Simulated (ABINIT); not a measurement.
**Run report: HfB2, geometry relaxation (part 1 of 2)**

The run: geometry relaxation of HfB2 (P6/mmm, 3 atoms in the cell). Method and program: Kohn-Sham DFT of a periodic cell, r2SCAN, JTH PAW PBE v2.0, no spin polarisation (ABINIT 10.8.3).

The structure derives from an entry of the Crystallography Open Database.

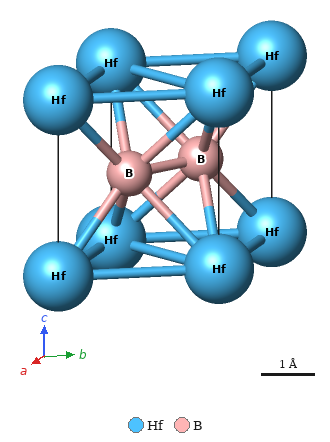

**Figure 1.** The input geometry (ball-and-stick view of the cell of the calculation, seen slightly off an axis). Near neighbours in the crystal (not all of them lie inside the picture): Hf has 12 B at 2.51 Å and 6 Hf at 3.14 Å; B has 3 B at 1.81 Å and 6 Hf at 2.51 Å.

Summary:

| quantity | value |
| --- | --- |
| outcome | converged |
| space group (tolerance 0.01 Å) | P6/mmm (191) |
| electrons treated | 18 |
| free energy | −403.6209 eV |
| Fermi energy | 2.830 eV |
| gap on the k-point mesh | none (metallic) |
| pressure | 0.00 GPa |
| final volume | 29.70 Å³ |
| largest force (length of the vector) at the end | under 0.001 eV/Å |
| final cell | a = 3.143 Å, b = 3.143 Å, c = 3.471 Å, α = 90.00°, β = 90.00°, γ = 120.00° |
| hardware | 1 thread of Intel Xeon (Sapphire Rapids), 32 GiB of memory available, shared host |

Notes:

Spin–orbit coupling is left out, which matters for Hf.

Input:
```
# Pseudopotentials
pp_dirpath "./"
pseudos "Hf.GGA_PBE-JTH.xml, B.GGA_PBE-JTH.xml"

# Structure
acell 3*1.0
rprim
     5.9337400313     0.0000000000     0.0000000000
    -2.9668700157     5.1387696066     0.0000000000
     0.0000000000     0.0000000000     6.5762469137
ntypat 2
znucl 72 5
natom 3
typat 1 2 2
xcart
     0.0000000000     0.0000000000     0.0000000000
     1.5700000002     0.9064399225     1.7400000000
    -0.0000000002     1.8128798454     1.7400000000 Angstrom
chkprim 0
chksymtnons 0
tolsym 1.0e-6

# Plane-wave basis
ecut 23.0
pawecutdg 45.0
pawovlp -1

# k points
kptopt 1
ngkpt 6 6 5
nshiftk 1
shiftk 0.0 0.0 0.0

# Exchange and correlation
ixc -497498
usekden 1
pawxcdev 0

# Bands and occupations
nband 13
occopt 3
tsmear 0.05 eV

# SCF cycle
nstep 100
tolvrs 1.0e-7

# Output
iomode 3
prtwf 0
prtden 0
prteig 0
prtebands 0

# Relaxation
ionmov 2
ntime 60
tolmxf 0.0001
optcell 2
dilatmx 1.08
ecutsm 0.5
```

Launched with:
```bash
abinit run.abi > log 2>&1
```

What the program printed:
```
.Version 10.8.3 of ABINIT
 Symmetries : space group P6/m m m (#191); Bravais hP (primitive hexag.)
================================================================================
 Values of the parameters that define the memory need of the present run
     intxc =       0    ionmov =       2      iscf =      17    lmnmax =      18
     lnmax =       6     mgfft =      32  mpssoang =       3    mqgrid =    3001
     natom =       3  nloc_mem =       2    nspden =       1   nspinor =       1
    nsppol =       1      nsym =      24    n1xccc =       1    ntypat =       2
    occopt =       3   xclevel =       2
       mpw =        1341          nfft =       28800          nkpt =          21
 PAW method is used; the additional fine FFT grid is defined by:
   mgfftf=        45    nfftf =     72000
================================================================================
================================================================================

--------------------------------------------------------------------------------
------------- Echo of variables that govern the present computation ------------
--------------------------------------------------------------------------------
 -outvars: echo values of preprocessed input variables --------
            acell      1.0000000000E+00  1.0000000000E+00  1.0000000000E+00 Bohr
              amu      1.78490000E+02  1.08110000E+01
          chkprim           0
      chksymtnons           0
          dilatmx      1.08000000E+00
             ecut      2.30000000E+01 Hartree
           ecutsm      5.00000000E-01 Hartree
           ionmov           2
              ixc     -497498
         kptrlatt        6    0    0      0    6    0      0    0    5
          kptrlen      3.28812346E+01
            natom           3
            nband          13
            ngfft          30      30      32
          ngfftdg          40      40      45
             nkpt          21
            nstep         100
             nsym          24
            ntime          60
           ntypat           2
           occopt           3
          optcell           2
        pawecutdg      4.50000000E+01 Hartree
          pawovlp     -1.0000000000E+00
         pawxcdev           0
           prtden           0
        prtebands           0
           prteig           0
          prtkden           1
            prtwf           0
            rprim      5.9337400313E+00  0.0000000000E+00  0.0000000000E+00
                      -2.9668700157E+00  5.1387696066E+00  0.0000000000E+00
                       0.0000000000E+00  0.0000000000E+00  6.5762469137E+00
          spgroup         191
           tolmxf      1.00000000E-04
           tolsym      1.00000000E-06
           tolvrs      1.00000000E-07
           tsmear      1.83746611E-03 Hartree
            typat      1  2  2
          usekden           1
           useylm           1
           xangst      0.0000000000E+00  0.0000000000E+00  0.0000000000E+00
                       1.5699999989E+00  9.0643992202E-01  1.7399999988E+00
                      -1.7639648523E-11  1.8128798440E+00  1.7399999988E+00
            xcart      0.0000000000E+00  0.0000000000E+00  0.0000000000E+00
                       2.9668700156E+00  1.7129232022E+00  3.2881234569E+00
                      -3.3334104665E-11  3.4258464044E+00  3.2881234569E+00
             xred      0.0000000000E+00  0.0000000000E+00  0.0000000000E+00
                       6.6666666667E-01  3.3333333333E-01  5.0000000000E-01
                       3.3333333333E-01  6.6666666667E-01  5.0000000000E-01
            znucl       72.00000    5.00000

================================================================================

 chkinp: Checking input parameters for consistency.

================================================================================
== DATASET  1 ==================================================================

--- !DatasetInfo
iteration_state: {dtset: 1, }
dimensions: {natom: 3, nkpt: 21, mband: 13, nsppol: 1, nspinor: 1, nspden: 1, mpw: 1341, }
cutoff_energies: {ecut:  23.0, pawecutdg:  45.0, }
electrons: {nelect:   1.80000000E+01, charge:   0.00000000E+00, occopt:   3.00000000E+00, tsmear:   1.83746611E-03, }
meta: {optdriver: 0, ionmov: 2, optcell: 2, iscf: 17, paral_kgb: 0, }
...

 Real(R)+Recip(G) space primitive vectors, cartesian coordinates (Bohr,Bohr^-1):
 R(1)=  5.9337400  0.0000000  0.0000000  G(1)=  0.1685278  0.0972996  0.0000000
 R(2)= -2.9668700  5.1387696  0.0000000  G(2)=  0.0000000  0.1945991  0.0000000
 R(3)=  0.0000000  0.0000000  6.5762469  G(3)=  0.0000000  0.0000000  0.1520624
 Unit cell volume ucvol=  2.0052373E+02 bohr^3
 Angles (23,13,12)=  9.00000000E+01  9.00000000E+01  1.20000000E+02 degrees

 Coarse grid specifications (used for wave-functions):

 getcut: wavevector=  0.0000  0.0000  0.0000  ngfft=  30  30  32
         ecut(hartree)=     26.827   => boxcut(ratio)=   2.08698

 Fine grid specifications (used for densities):

 getcut: wavevector=  0.0000  0.0000  0.0000  ngfft=  40  40  45
         ecut(hartree)=     52.488   => boxcut(ratio)=   2.05154

--- Pseudopotential description ------------------------------------------------
- pspini: atom type   1  psp file is ./Hf.GGA_PBE-JTH.xml
 Pseudopotential format is: paw10
 basis_size (lnmax)=  6 (lmn_size= 18), orbitals=   0   0   1   1   2   2
 Spheres core radius: rc_sph= 2.41119446
 Shapefunction is SIN type: shapef(r)=[sin(pi*r/rshp)/(pi*r/rshp)]**2
 Radius for shape functions =  2.41119446
 Compensation charge density is not taken into account in XC energy/potential

- pspini: atom type   2  psp file is ./B.GGA_PBE-JTH.xml
 Pseudopotential format is: paw10
 basis_size (lnmax)=  4 (lmn_size=  8), orbitals=   0   0   1   1
 Spheres core radius: rc_sph= 1.70616958
 Shapefunction is SIN type: shapef(r)=[sin(pi*r/rshp)/(pi*r/rshp)]**2
 Radius for shape functions =  1.40269776
 Compensation charge density is not taken into account in XC energy/potential

   1.82194203E+03                                ecore*ucvol(ha*bohr**3)
--------------------------------------------------------------------------------

================================================================================

=== [ionmov= 2] Broyden-Fletcher-Goldfarb-Shanno method (forces)
================================================================================

--- Iteration: ( 1/60) Internal Cycle: (1/1)
--------------------------------------------------------------------------------

---SELF-CONSISTENT-FIELD CONVERGENCE--------------------------------------------

--- !BeginCycle
iteration_state: {dtset: 1, itime: 1, icycle: 1, }
solver: {iscf: 17, nstep: 100, nline: 4, wfoptalg: 10, }
tolerances: {tolvrs: 1.00E-07, }
...

     iter   Etot(hartree)      deltaE(h)  residm     nres2
 ETOT  1  -14.043987117459    -1.404E+01 2.638E+00 5.954E+00
 ETOT  2  -14.835250911250    -7.913E-01 5.849E-02 1.076E+00
 ETOT  3  -14.832093496206     3.157E-03 1.255E-02 6.258E-02
 ETOT  4  -14.832730900720    -6.374E-04 2.606E-02 1.254E-02
 ETOT  5  -14.832785784524    -5.488E-05 7.801E-03 5.640E-04
 ETOT  6  -14.832785070461     7.141E-07 2.654E-03 5.576E-05
 ETOT  7  -14.832785182273    -1.118E-07 2.195E-03 2.366E-06
 ETOT  8  -14.832785205581    -2.331E-08 1.917E-03 1.179E-07
 ETOT  9  -14.832785206786    -1.206E-09 1.248E-03 1.256E-08

 At SCF step    9       nres2   =  1.26E-08 < tolvrs=  1.00E-07 =>converged.

Result for kinetic energy density :

--------------------------------------------------------------------------------
 Total kinetic energy density [Ha/Bohr^3]
)     Maximum=    2.1757E-01  at reduced coord.    0.3500    0.6750    0.5111
)     Minimum=    9.7711E-03  at reduced coord.    0.6500    0.3250    0.0000
   Integrated=    8.9523E+00
--------------------------------------------------------------------------------

 Cartesian components of stress tensor (hartree/bohr^3)
  sigma(1 1)= -1.25843553E-05  sigma(3 2)=  0.00000000E+00
  sigma(2 2)= -1.25843560E-05  sigma(3 1)=  0.00000000E+00
  sigma(3 3)=  3.22291845E-05  sigma(2 1)=  4.40744113E-13

--- !ResultsGS
iteration_state: {dtset: 1, itime: 1, icycle: 1, }
comment   : Summary of ground state results
lattice_vectors:
- [  5.9337400,   0.0000000,   0.0000000, ]
- [ -2.9668700,   5.1387696,   0.0000000, ]
- [  0.0000000,   0.0000000,   6.5762469, ]
lattice_lengths: [   5.93374,    5.93374,    6.57625, ]
lattice_angles: [ 90.000,  90.000, 120.000, ] # degrees, (23, 13, 12)
lattice_volume:   2.0052373E+02
convergence: {deltae: -1.206E-09, res2:  1.256E-08, residm:  1.248E-03, diffor: null, }
etotal    :  -1.48327852E+01
entropy   :   0.00000000E+00
fermie    :   1.03263862E-01
cartesian_stress_tensor: # hartree/bohr^3
- [ -1.25843553E-05,   4.40744113E-13,   0.00000000E+00, ]
- [  4.40744113E-13,  -1.25843560E-05,   0.00000000E+00, ]
- [  0.00000000E+00,   0.00000000E+00,   3.22291845E-05, ]
pressure_GPa:  -6.9242E-02
xred      :
- [  0.0000E+00,   0.0000E+00,   0.0000E+00, Hf]
- [  6.6667E-01,   3.3333E-01,   5.0000E-01,  B]
- [  3.3333E-01,   6.6667E-01,   5.0000E-01,  B]
cartesian_forces: # hartree/bohr
- [ -0.00000000E+00,  -1.39729698E-28,  -0.00000000E+00, ]
- [  9.07571012E-29,  -5.06520156E-28,  -0.00000000E+00, ]
- [ -9.07571012E-29,   6.46249854E-28,  -0.00000000E+00, ]
force_length_stats: {min:   1.39729698E-28, max:   6.52591546E-28, mean:   4.35635997E-28, }
...

 Integrated electronic density in atomic spheres:
 ------------------------------------------------
 Atom  Sphere_radius  Integrated_density
    1        2.41119          9.67899217
    2        1.70617          1.84473692
    3        1.70617          1.84473692

---OUTPUT-----------------------------------------------------------------------

 Cartesian coordinates (xcart) [bohr]
  0.00000000000000E+00  0.00000000000000E+00  0.00000000000000E+00
  2.96687001563333E+00  1.71292320220000E+00  3.28812345685000E+00
 -3.33341046650729E-11  3.42584640440000E+00  3.28812345685000E+00
 Reduced coordinates (xred)
  0.00000000000000E+00  0.00000000000000E+00  0.00000000000000E+00
  6.66666666666667E-01  3.33333333333333E-01  5.00000000000000E-01
  3.33333333333333E-01  6.66666666666667E-01  5.00000000000000E-01
 Cartesian forces (fcart) [Ha/bohr]; max,rms= 6.46250E-28 2.80911E-28 (free atoms)
 -0.00000000000000E+00 -1.39729698185396E-28 -0.00000000000000E+00
  9.07571012194973E-29 -5.06520155921177E-28 -0.00000000000000E+00
 -9.07571012194973E-29  6.46249854106573E-28 -0.00000000000000E+00
 Gradient of E wrt nuclear positions in reduced coordinates (gred)
  0.00000000000000E+00  7.18038726174503E-28  0.00000000000000E+00
 -5.38529044630877E-28  2.87215490469801E-27 -0.00000000000000E+00
  5.38529044630877E-28 -3.59019363087252E-27 -0.00000000000000E+00
 Scale of Primitive Cell (acell) [bohr]
  1.00000000000000E+00  1.00000000000000E+00  1.00000000000000E+00
 Real space primitive translations (rprimd) [bohr]
  5.93374003130000E+00  0.00000000000000E+00  0.00000000000000E+00
 -2.96687001570000E+00  5.13876960660000E+00  0.00000000000000E+00
  0.00000000000000E+00  0.00000000000000E+00  6.57624691370000E+00
 Unitary Cell Volume (ucvol) [Bohr^3]=  2.00523729286308E+02
 Angles (23,13,12)= [degrees]
  9.00000000000000E+01  9.00000000000000E+01  1.20000000000218E+02
 Lengths [Bohr]
  5.93374003130000E+00  5.93374003136097E+00  6.57624691370000E+00
 Stress tensor in cartesian coordinates (strten) [Ha/bohr^3]
 -1.25843552588739E-05  4.40744113100694E-13  0.00000000000000E+00
  4.40744113100694E-13 -1.25843559910591E-05  0.00000000000000E+00
  0.00000000000000E+00  0.00000000000000E+00  3.22291845464076E-05
 Total energy (etotal) [Ha]= -1.48327852067861E+01

--- Iteration: ( 2/60) Internal Cycle: (1/1)
--------------------------------------------------------------------------------

---SELF-CONSISTENT-FIELD CONVERGENCE--------------------------------------------

--- !BeginCycle
iteration_state: {dtset: 1, itime: 2, icycle: 1, }
solver: {iscf: 17, nstep: 100, nline: 4, wfoptalg: 10, }
tolerances: {tolvrs: 1.00E-07, }
...

     iter   Etot(hartree)      deltaE(h)  residm     nres2
 ETOT  1  -14.832793445657    -1.483E+01 2.210E-03 1.087E-03
 ETOT  2  -14.832792304406     1.141E-06 3.676E-04 1.368E-04
 ETOT  3  -14.832792351247    -4.684E-08 4.068E-04 2.671E-06
 ETOT  4  -14.832792363927    -1.268E-08 2.993E-04 1.629E-07
 ETOT  5  -14.832792364197    -2.700E-10 3.225E-04 4.072E-09

 At SCF step    5       nres2   =  4.07E-09 < tolvrs=  1.00E-07 =>converged.

Result for kinetic energy density :

--------------------------------------------------------------------------------
 Total kinetic energy density [Ha/Bohr^3]
)     Maximum=    2.1754E-01  at reduced coord.    0.3500    0.6750    0.5111
)     Minimum=    9.7725E-03  at reduced coord.    0.6500    0.3250    0.0000
   Integrated=    8.9524E+00
```
